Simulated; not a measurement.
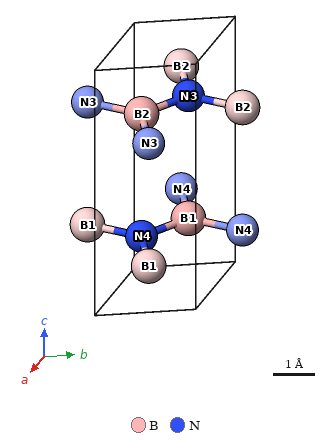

Fig. 1: The input geometry (ball-and-stick view of the cell of the calculation, seen at an oblique angle; neighbours outside the cell are drawn fainter; atoms are numbered from 1 in the order of the input).

Phonon calculation, with input and output: BN

BN (4 atoms in the cell), computed with DFT, PBEsol, PAW with the program's default frozen-core files, scalar-relativistic; harmonic phonons by finite displacements, no spin polarisation.

The structure derives from an entry of the Crystallography Open Database. It belongs to a series of runs on one base structure; here: zone-centre phonons by PAW. Figures and captions count atoms from 1; the log counts them from 0 in places.

Input
```yaml
crystal:
  lattice:
    - [2.50435234262, 0.0, 0.0]
    - [-1.25217617131, 2.16883274873, 0.0]
    - [0.0, 0.0, 7.01586530835]
  atoms:
    - { symbol: B, position: [0.333333333333, 0.666666666667, 0.25] }
    - { symbol: B, position: [0.666666666667, 0.333333333333, 0.75] }
    - { symbol: "N", position: [0.333333333333, 0.666666666667, 0.75] }
    - { symbol: "N", position: [0.666666666667, 0.333333333333, 0.25] }
kpoints:
  mp_grid: { grid: [10, 10, 4] }
scf:
  occupations: { method: fixed }
hamiltonian:
  xc: pbesol
  pseudopotentials: { kind: paw }
phonons:
  supercell: [1, 1, 1]
```

Run on 1 thread of Intel Xeon (Granite Rapids), 64 GiB of memory available, shared host.

Launch command:
```bash
dft run input.yaml --threads 1 --pin off --max-ram 3072MiB --backend cpu --events-out ev --progress --plain --runs-dir out
```

Output
```
Engine: dft, x86_64-unknown-linux-gnu
Pseudopotentials: kind: paw
Pseudopotential: B, paw, valence charge 3, recommended cutoff 420 eV (normal), B.paw
Pseudopotential: N, paw, valence charge 5, recommended cutoff 420 eV (normal), N.paw
Functional definition: PBEsol
  exchange = pbesol_x
  correlation = pbesol_c
Crystal: 4 atoms, lattice volume = 38.107 Å³
Basis set: ecut = 420 eV, 761 PW (Γ), exchange–correlation on 36×36×96 points (8 copies of the dense FFT grid, shifted against one another)
Bands: 12, of which v1, the nominal top of the filled ones, is band 8 counted from 1 (7 counted from 0)
Symmetry: 24 space group operations
k-points: 42 of 400
Non-local potential: B, projectors of the file, l = 0: 2, l = 1: 2, l = 2: 1
Non-local potential: N, projectors of the file, l = 0: 2, l = 1: 2, l = 2: 1
PAW form: soft (Blöchl's): semilocal exchange-correlation on the pseudo side does not see the compensation charge
PAW frozen core: B, regenerated for the run's functional, and the local potential with it (the file was generated under x = pbe(κ = 0.804, μ = 0.2195149727645171), c = pbe(β = 0.06672455060314922))
PAW frozen core: N, regenerated for the run's functional, and the local potential with it (the file was generated under x = pbe(κ = 0.804, μ = 0.2195149727645171), c = pbe(β = 0.06672455060314922))
PAW one-centre angular grid: B, 110 points (default); XC on 64 Gauss nodes
PAW one-centre angular grid: N, 110 points (default); XC on 64 Gauss nodes
Initial density: superposition of atomic densities (neutral atoms: chi_scale 0, normalization atom), corrected by the library's trained network
Initial wavefunctions: pseudopotential atomic-orbital guess
Functional: x = pbesol(κ = 0.804, μ = 0.12345679012345678), c = pbesol(β = 0.046)
SCF iter   1: F=—  HF=-1067.565233 eV  |F-HF|=—  |Δ(HF+E_count)|=         —  Δρ=8.60e-3  dr2=2.47e-2  ethr=1.77e-3  ⟨swp⟩=5.0  Hψ=2635  notcnv=0  defer=73
preconditioner: auto → none  [insulator: Δε(μ)=4.162 eV  Ē_g=15.571 eV  n_scr=4 (ndim 8)  ℏωp=24.1 eV  f_vac=0.049  ε∞_Penn≈3.4]
SCF iter   2: F=—  HF=-1067.559265 eV  |F-HF|=—  |Δ(HF+E_count)|=   5.97e-3  Δρ=3.06e-3  dr2=2.46e-3  ethr=1.54e-4  ⟨swp⟩=2.5  Hψ=1195  notcnv=0  defer=84
SCF iter   3: F=—  HF=-1067.558668 eV  |F-HF|=—  |Δ(HF+E_count)|=   5.96e-4  Δρ=8.76e-4  dr2=1.53e-4  ethr=1.54e-5  ⟨swp⟩=2.1  Hψ=866  notcnv=0  defer=84
SCF iter   4: F=—  HF=-1067.558750 eV  |F-HF|=—  |Δ(HF+E_count)|=   8.13e-5  Δρ=1.32e-4  dr2=2.48e-6  ethr=9.56e-7  ⟨swp⟩=2.7  Hψ=904  notcnv=0  defer=84
SCF iter   5: F=—  HF=-1067.558776 eV  |F-HF|=—  |Δ(HF+E_count)|=   2.67e-5  Δρ=1.38e-5  dr2=2.39e-8  ethr=1.55e-8  ⟨swp⟩=2.5  Hψ=780  notcnv=0  defer=8
SCF iter   6: F=—  HF=-1067.558777 eV  |F-HF|=—  |Δ(HF+E_count)|=   2.97e-7  Δρ=1.12e-6  dr2=2.04e-10  ethr=1.49e-10  ⟨swp⟩=2.0  Hψ=819  notcnv=0  defer=2
SCF iter   7: F=-1067.558777 eV  HF=-1067.558777 eV  |F-HF|=9.09e-12  |Δ(HF+E_count)|=   1.05e-9  Δρ=1.08e-7  dr2=3.37e-12  ethr=1.00e-12  ⟨swp⟩=5.6  Hψ=2397  notcnv=0
SCF 1 converged in 7 iterations: F = -1067.558777 eV  dr2 = 3.37e-12
  greatest PAW one-centre occupation: 0.795 electrons in one spin orbital (limit 2), on the N atom at site 3 (counted from 0), in its partial waves of l = 0
Symmetry: 1 space group operations
k-points: 204 of 400 (time reversal used)
Initial density: handed on by an earlier stage of this run
Initial wavefunctions: those handed on with the density
iter 1 solved again at ethr=1.24e-7 eV; its pass at ethr=3.10e-3 eV (dr2=1.99e-5 eV) is discarded
SCF iter   1: F=—  HF=-1067.558662 eV  |F-HF|=—  |Δ(HF+E_count)|=         —  Δρ=3.61e-4  dr2=2.36e-5  ethr=1.24e-7  ⟨swp⟩=2.2  Hψ=14564  notcnv=0  defer=328
preconditioner: auto → none  [insulator: Δε(μ)=4.260 eV  Ē_g=15.629 eV  n_scr=4 (ndim 8)  ℏωp=24.1 eV  f_vac=0.040  ε∞_Penn≈3.4]
SCF iter   2: F=—  HF=-1067.558678 eV  |F-HF|=—  |Δ(HF+E_count)|=   1.60e-5  Δρ=1.41e-4  dr2=3.19e-6  ethr=1.24e-7  ⟨swp⟩=2.4  Hψ=3883  notcnv=0  defer=230
SCF iter   3: F=—  HF=-1067.558676 eV  |F-HF|=—  |Δ(HF+E_count)|=   1.90e-6  Δρ=3.39e-5  dr2=1.05e-6  ethr=1.99e-8  ⟨swp⟩=2.4  Hψ=3840  notcnv=0  defer=84
SCF iter   4: F=—  HF=-1067.558676 eV  |F-HF|=—  |Δ(HF+E_count)|=  5.99e-10  Δρ=1.27e-5  dr2=2.63e-8  ethr=6.56e-9  ⟨swp⟩=2.1  Hψ=3301  notcnv=0  defer=28
SCF iter   5: F=—  HF=-1067.558676 eV  |F-HF|=—  |Δ(HF+E_count)|=   8.58e-9  Δρ=1.67e-6  dr2=4.77e-10  ethr=1.64e-10  ⟨swp⟩=2.7  Hψ=3735  notcnv=0  defer=28
SCF iter   6: F=—  HF=-1067.558676 eV  |F-HF|=—  |Δ(HF+E_count)|=  3.02e-10  Δρ=3.04e-7  dr2=1.48e-11  ethr=2.98e-12  ⟨swp⟩=2.2  Hψ=3939  notcnv=0  defer=28
SCF iter   7: F=-1067.558676 eV  HF=-1067.558676 eV  |F-HF|=6.82e-13  |Δ(HF+E_count)|=  7.28e-12  Δρ=7.65e-8  dr2=1.57e-12  ethr=1.00e-12  ⟨swp⟩=5.0  Hψ=9619  notcnv=0
SCF 2 converged in 7 iterations: F = -1067.558676 eV  dr2 = 1.57e-12
iter 1 solved again at ethr=2.36e-7 eV; its pass at ethr=3.10e-3 eV (dr2=3.78e-5 eV) is discarded
SCF iter   1: F=—  HF=-1067.558673 eV  |F-HF|=—  |Δ(HF+E_count)|=         —  Δρ=4.23e-4  dr2=5.08e-5  ethr=2.36e-7  ⟨swp⟩=2.0  Hψ=14453  notcnv=0  defer=374
preconditioner: auto → none  [insulator: Δε(μ)=4.263 eV  Ē_g=15.629 eV  n_scr=4 (ndim 8)  ℏωp=24.1 eV  f_vac=0.041  ε∞_Penn≈3.4]
SCF iter   2: F=—  HF=-1067.558678 eV  |F-HF|=—  |Δ(HF+E_count)|=   4.65e-6  Δρ=1.55e-4  dr2=6.06e-6  ethr=2.36e-7  ⟨swp⟩=2.2  Hψ=3627  notcnv=0  defer=230
SCF iter   3: F=—  HF=-1067.558676 eV  |F-HF|=—  |Δ(HF+E_count)|=   1.18e-6  Δρ=5.56e-5  dr2=2.10e-6  ethr=3.79e-8  ⟨swp⟩=2.2  Hψ=3608  notcnv=0  defer=65
SCF iter   4: F=—  HF=-1067.558676 eV  |F-HF|=—  |Δ(HF+E_count)|=   8.83e-7  Δρ=2.12e-5  dr2=5.35e-8  ethr=1.31e-8  ⟨swp⟩=2.1  Hψ=3284  notcnv=0  defer=20
SCF iter   5: F=—  HF=-1067.558676 eV  |F-HF|=—  |Δ(HF+E_count)|=   2.41e-9  Δρ=2.43e-6  dr2=7.45e-10  ethr=3.34e-10  ⟨swp⟩=2.1  Hψ=3901  notcnv=0  defer=20
SCF iter   6: F=—  HF=-1067.558676 eV  |F-HF|=—  |Δ(HF+E_count)|=  2.36e-10  Δρ=4.03e-7  dr2=1.40e-11  ethr=4.66e-12  ⟨swp⟩=2.2  Hψ=4037  notcnv=0  defer=20
SCF iter   7: F=-1067.558676 eV  HF=-1067.558676 eV  |F-HF|=6.82e-13  |Δ(HF+E_count)|=  1.46e-11  Δρ=5.06e-8  dr2=7.19e-13  ethr=1.00e-12  ⟨swp⟩=5.0  Hψ=9328  notcnv=0
SCF 3 converged in 7 iterations: F = -1067.558676 eV  dr2 = 7.19e-13
  greatest PAW one-centre occupation: 0.795 electrons in one spin orbital (limit 2), on the N atom at site 2 (counted from 0), in its partial waves of l = 0
SCF converged after 7 iterations
Free energy (F): -1067.558777 eV
Harris-Foulkes:  -1067.558777 eV  (|F-HF|=9.09e-12)
Internal energy: -1067.558777 eV  (E = F + TS)
E sigma→0 (E₀):  -1067.558777 eV
Fermi energy:    4.097822 eV
--- Per-component energies (eV) ---
  E_band       = -48.239376
  E_kinetic    = 365.379229
  E_local      = -748.360661  (includes V_loc(G=0)·N_el)
  E_nonlocal   = 115.978586
  E_hartree    = 245.955363
  E_xc         = -182.344259
  E_vxc        = -227.208297  (∫ρ·V_xc dr)
  E_paw        = -397.849270  (= ΣΔE_a)
  E_vpaw       = -45.939198  (= ΣTr[D̂ρ^β])
  E_aug_tail   = 0.000196  (compensation charges beyond the density's cutoff)
  E_ewald      = -466.403580
  E_core_change = 0.085620  (= ΣΔE_core)
  E_smearing   = -0.000000  (= −TS)
  E_closure    = 0.000000  (closes the sum)
  Σ components = -1067.558777   (vs F -1067.558777, Δ=0.00e0)
--- Forces (eV/Å), atoms counted from 1 ---
  atom   1  B      0.00000000    -0.00000000     0.00000000
  atom   2  B      0.00000000     0.00000000     0.00000000
  atom   3  N      0.00000000    -0.00000000     0.00000000
  atom   4  N      0.00000000     0.00000000     0.00000000
  max |Σ_I F_I| component: 5.18e-16 eV/Å
--- Band table (eV; the first three rows and the last of 42) ---
  k-point 0: bands = ["-13.6104", "-13.4134", "-1.9632", "-0.3092", "2.7887", "2.7887", "2.8092", "2.8092", "8.8673", "13.6169", "15.6363", "15.6363"]
  k-point 1: bands = ["-13.5826", "-13.4433", "-1.7583", "-0.6014", "2.7921", "2.7921", "2.8069", "2.8069", "9.4701", "12.6867", "15.6480", "15.6480"]
  k-point 2: bands = ["-13.5140", "-13.5140", "-1.2213", "-1.2213", "2.7995", "2.7995", "2.7995", "2.7995", "10.9631", "10.9631", "15.6759", "15.6759"]
  k-point 41: bands = ["-9.9222", "-9.9222", "-3.9119", "-3.9119", "-2.7126", "-2.7126", "3.9051", "3.9051", "8.8511", "8.8511", "16.0097", "16.0097"]
--- Phonons: 2 displaced members + reference (amplitude 0.0025 Å, Σ member SCF iterations 14) ---
  symmetry images taken by strict's conditions (phonons.symmetry_images: auto; settled by no image being taken that strict refuses)
  ASR residual: 4.404e-4 → 0.000e0 eV/Å²; symmetrization residual: 3.400e-5 eV/Å²
  largest component of a force at the reference: 1.0e-15 eV/Å
  ASR residual per site (eV/Å²): 4.40e-4 4.40e-4 1.86e-4 1.86e-4
  Γ frequencies (cm⁻¹): 0.00 0.00 0.00 33.85 33.85 64.22 753.79 793.43 1361.74 1361.74 1361.90 1361.90
  density of states and harmonic sums: on the 28×28×9 q-mesh, interpolated from the force constants of a 1×1×1 supercell (no non-analytic term)
  largest difference from the sums on the solved wave vectors: F 4.68e-1 eV, S 4.58e-4 and C_V 2.53e-4 eV/K
  zero-point energy: 0.578621 eV/cell   skipped modes (ω ≤ 0): 3   left out of the sums: 3.54e-5 of the cell's modes: C_V's classical limit lies that fraction below 3 k_B per atom; for a crystal, a wire or a layer, F and S can be off by more, and a phonons.interpolated_qmesh denser along its periods is the remedy for the sampling
```

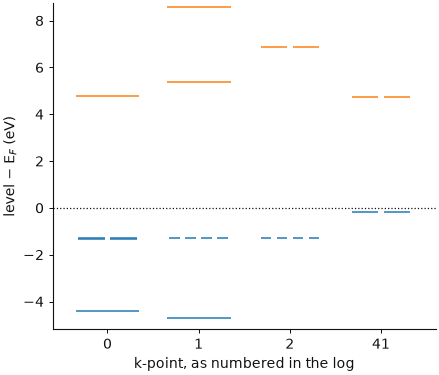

Fig. 2: Kohn–Sham levels near the Fermi level (dotted) at the few k-points that the log prints; levels within 0.02 eV of each other stand side by side. Among these points the highest filled and lowest empty levels are 4.95 eV apart; the gap on the full mesh, 4.27 eV, has an edge at a point that isn't printed.

Results in brief

```tsv
quantity	value
outcome	converged
space group (tolerance 0.01 Å)	P6₃/mmc (194)
electrons treated	16
free energy	−1067.5588 eV
Fermi energy	4.098 eV
gap on the k-point mesh	4.27 eV
largest force (length of the vector)	under 0.001 eV/Å
wall time	7.1 s
peak memory	0.45 GiB
```
